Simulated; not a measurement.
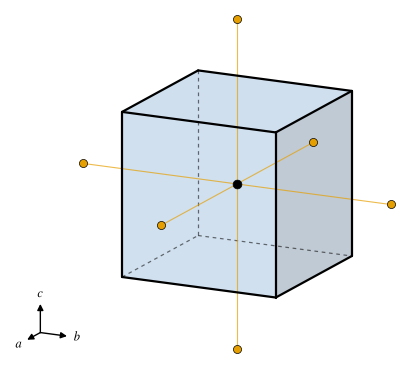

For AlCo, the geometry relaxed with the program, DFT PBE, scalar-relativistic, plane waves, PAW: the Wigner–Seitz cell of the crystal's lattice, with lines to the lattice points that define its faces. Geometry calculated from the standardised cell; symmetry tolerance 0.002 Å.

a = 2.852 Å, b = 2.852 Å, c = 2.852 Å, α = 90.00°, β = 90.00°, γ = 90.00°; lattice centring P.

### Describe the polyhedron.

A parallelepiped: 6 faces (6 with 4 edges), 12 edges, 8 vertices. Its volume is that of the primitive cell, 23.2 Å³.

### Which lattice vectors do the faces bisect?

```csv
example,length (Å),faces,edges of each,area (Å²)
a,2.85,6,4,8.1
```

Run time: the PBE cell relaxation behind this (6 atoms in its input) took 74 s on one thread (processor not recorded). The program was a development build.
